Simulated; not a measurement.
**Single-point calculation, with input and output: GaN**

GaN (P6₃mc, 4 atoms in the cell), computed with DFT, PBE, plane waves, PAW, no spin polarisation.

The structure derives from a Materials Project entry. Figures and captions count atoms from 1; the log counts them from 0 in places.

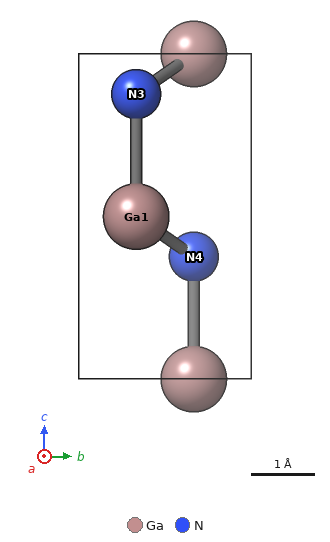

*The structure as given in the input (ball-and-stick view of the cell of the calculation, along the a axis; atoms are numbered from 1 in the order of the input).*

### The input
```yaml
crystal:
  lattice:
    - [3.2001240797, 0.0, 0.0]
    - [-1.6000620399, 2.7713887483, 0.0]
    - [0.0, 0.0, 5.2131921354]
  atoms:
    - { symbol: Ga, position: [0.6666666667, 0.3333333333, 0.499154399] }
    - { symbol: Ga, position: [0.3333333333, 0.6666666667, 0.999154399] }
    - { symbol: "N", position: [0.6666666667, 0.3333333333, 0.875845601] }
    - { symbol: "N", position: [0.3333333333, 0.6666666667, 0.375845601] }
basis:
  ecutwfc: "450 eV"
kpoints:
  mp_grid: { grid: [12, 12, 6] }
hamiltonian:
  xc: pbe
scf:
  occupations: { method: gaussian, width: 0.02 }
output:
  forces: true
  eigenvalues: true
  stress: true
```

Run on 1 thread of Arm Neoverse V2, 24 GiB of memory available, shared host.

Launch command:
```bash
dft run input.yaml --threads 1 --pin off --max-ram 2560MiB --backend cpu --events-out ev --progress --plain --runs-dir out
```

### Output
```
Engine: dft, aarch64-unknown-linux-gnu
Pseudopotentials: kind: paw
Pseudopotential: Ga, paw, valence charge 13, recommended cutoff 420 eV (normal), Ga.paw
Pseudopotential: N, paw, valence charge 5, recommended cutoff 420 eV (normal), N.paw
Functional definition: PBE
  parameter kappa = 0.804
  parameter beta = 0.06672455060314922
  exchange = pbe_x(kappa = kappa, mu = beta*pi^2/3)
  correlation = pbe_c(beta = beta)
Crystal: 4 atoms, lattice volume = 46.235 Å³
Basis set: ecut = 450 eV, 1003 PW (Γ), exchange–correlation on 48×48×80 points (8 copies of the dense FFT grid, shifted against one another)
Bands: 22, of which v1, the nominal top of the filled ones, is band 18 counted from 1 (17 counted from 0)
Symmetry: 12 space group operations
Space group: P63mc (ITA 186), of the structure as read, at distance tolerance 3.6e-5 Å
k-points: 76 of 864 (time reversal used)
Non-local potential: Ga, projectors of the file, l = 0: 2, l = 1: 2, l = 2: 3, l = 3: 1
Non-local potential: N, projectors of the file, l = 0: 2, l = 1: 2, l = 2: 1
PAW form: soft (Blöchl's): semilocal exchange-correlation on the pseudo side does not see the compensation charge
PAW one-centre angular grid: Ga, 590 points (default); XC on 64 Gauss nodes
PAW one-centre angular grid: N, 110 points (default); XC on 64 Gauss nodes
Initial density: superposition of atomic densities (neutral atoms: chi_scale 0, normalization atom), corrected by the library's trained network
Initial wavefunctions: pseudopotential atomic-orbital guess
Functional: x = pbe(κ = 0.804, μ = 0.2195149727645171), c = pbe(β = 0.06672455060314922)
SCF iter   1: F=—  HF=-8335.839001 eV  |F-HF|=—  |Δ(HF+E_count)|=         —  Δρ=9.04e-4  dr2=2.01e-4  ethr=1.77e-3  ⟨swp⟩=5.4  Hψ=7030  notcnv=0
preconditioner: auto → Resta (q_TF=auto, 2.617 Å⁻¹)  ε∞=4.9  [insulator: Δε(μ)=1.818 eV  Ē_g=16.496 eV  σ=0.020 eV  W_gap=1.00  n_scr=22 (ndim 8)  ℏωp=32.8 eV  f_vac=0.010  D(μ)=0.00/eV (n_scr^D=0)  ε∞_Penn≈4.9]
SCF iter   2: F=—  HF=-8335.839535 eV  |F-HF|=—  |Δ(HF+E_count)|=   5.34e-4  Δρ=4.36e-4  dr2=3.31e-5  ethr=5.60e-7  ⟨swp⟩=2.2  Hψ=3762  notcnv=0
SCF iter   3: F=—  HF=-8335.839671 eV  |F-HF|=—  |Δ(HF+E_count)|=   1.36e-4  Δρ=1.71e-4  dr2=7.09e-6  ethr=9.19e-8  ⟨swp⟩=2.0  Hψ=2933  notcnv=0
SCF iter   4: F=—  HF=-8335.839680 eV  |F-HF|=—  |Δ(HF+E_count)|=   8.64e-6  Δρ=5.08e-5  dr2=8.59e-7  ethr=1.97e-8  ⟨swp⟩=2.0  Hψ=3035  notcnv=0
SCF iter   5: F=—  HF=-8335.839681 eV  |F-HF|=—  |Δ(HF+E_count)|=   1.12e-6  Δρ=2.14e-5  dr2=1.59e-7  ethr=2.39e-9  ⟨swp⟩=2.0  Hψ=3024  notcnv=0
SCF iter   6: F=-8335.839681 eV  HF=-8335.839681 eV  |F-HF|=1.04e-8  |Δ(HF+E_count)|=   3.36e-7  Δρ=6.95e-6  dr2=1.85e-8  ethr=2.78e-10  ⟨swp⟩=5.0  Hψ=7391  notcnv=0
SCF 1 converged in 6 iterations: F = -8335.839681 eV  dr2 = 1.85e-8
  greatest PAW one-centre occupation: 0.995 electrons in one spin orbital (limit 2), on the Ga atom at site 1 (counted from 0), in its partial waves of l = 2
```

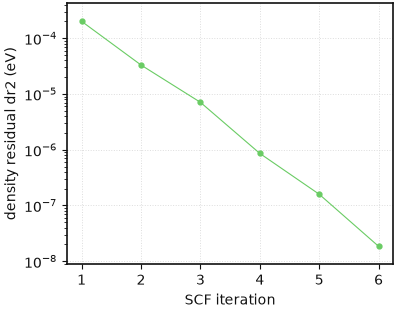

*Convergence of the self-consistent field: density residual dr2 against the SCF iteration.*

The residual falls at every step.

```
SCF converged after 6 iterations
Free energy (F): -8335.839681 eV
Harris-Foulkes:  -8335.839681 eV  (|F-HF|=1.04e-8)
Internal energy: -8335.839681 eV  (E = F + TS)
E sigma→0 (E₀):  -8335.839681 eV
Fermi energy:    10.427885 eV
--- Per-component energies (eV) ---
  E_band       = -15.935856
  E_kinetic    = 493.378736
  E_local      = -3923.183595  (includes V_loc(G=0)·N_el)
  E_nonlocal   = 949.213335
  E_hartree    = 1804.072649
  E_xc         = -257.260143
  E_vxc        = -267.836813  (∫ρ·V_xc dr)
  E_paw        = -4241.164901  (= ΣΔE_a)
  E_vpaw       = -875.653558  (= ΣTr[D̂ρ^β])
  E_aug_tail   = -0.000209  (compensation charges beyond the density's cutoff)
  E_ewald      = -3160.895553
  E_smearing   = -0.000000  (= −TS)
  E_closure    = -0.000000  (closes the sum)
  Σ components = -8335.839681   (vs F -8335.839681, Δ=0.00e0)
--- Forces (eV/Å), atoms counted from 1 ---
  atom   1  Ga     0.00000000    -0.00000000     0.00055655
  atom   2  Ga     0.00000000     0.00000000     0.00055655
  atom   3  N     -0.00000000    -0.00000000    -0.00058123
  atom   4  N      0.00000000     0.00000000    -0.00058123
  max |Σ_I F_I| component: 4.94e-5 eV/Å
--- Stress (GPa, compression-positive) ---
        3.051579      -0.000000       0.000000
       -0.000000       3.051579       0.000000
        0.000000       0.000000       3.056360
  P = ⅓ Tr σ = 3.0532 GPa (30.532 kbar)
--- Band table (eV; the first three rows and the last of 76) ---
  k-point 0: bands = ["-6.3598", "-5.5021", "-3.9623", "-3.9476", "-3.9476", "-3.8893", "-3.8893", "-3.7063", "-3.7063", "-3.6124", "-3.6124", "-2.3601", "2.5448", "8.4992", "8.4992", "9.4766", "9.5151", "9.5151", "11.3405", "13.6939", "18.6345", "19.3494"]
  k-point 1: bands = ["-6.2818", "-5.5296", "-3.9463", "-3.9463", "-3.9384", "-3.8955", "-3.8955", "-3.6976", "-3.6976", "-3.6166", "-3.6166", "-2.6305", "3.0335", "8.5640", "8.5640", "8.6587", "9.4438", "9.4438", "12.0337", "13.7481", "18.4427", "19.3824"]
  k-point 2: bands = ["-6.0753", "-5.6289", "-3.9404", "-3.9404", "-3.9108", "-3.9108", "-3.8414", "-3.6761", "-3.6761", "-3.6295", "-3.6295", "-3.1622", "4.2142", "7.2319", "8.7435", "8.7435", "9.2514", "9.2514", "13.0301", "13.8348", "18.0467", "18.4818"]
  k-point 75: bands = ["-5.3420", "-5.3420", "-3.8322", "-3.8322", "-3.8175", "-3.8175", "-3.6860", "-3.6860", "-3.6629", "-3.6629", "-1.9204", "-1.9204", "3.4140", "3.4140", "5.3917", "5.3917", "8.0635", "8.0635", "15.8507", "15.8507", "16.8075", "16.8075"]
```

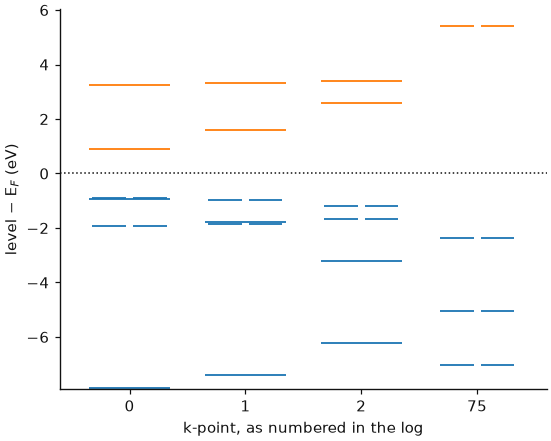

*Kohn–Sham levels near the Fermi level (dotted) at the few k-points that the log prints; levels within 0.02 eV of each other stand side by side.*

Among these points the highest filled and lowest empty levels are 1.83 eV apart, which is the gap on the mesh.

### Results in brief

```csv
quantity,value
outcome,converged
space group (tolerance 0.01 Å),P6₃mc (186)
electrons treated,36
free energy,−8335.8397 eV
Fermi energy,10.428 eV
gap on the k-point mesh,1.83 eV
pressure,3.05 GPa
largest force (length of the vector),0.001 eV/Å
wall time,5.9 s
peak memory,0.36 GiB
```

Settings chosen away from the usual ones: basis.ecutwfc set to 450 eV (from 420).
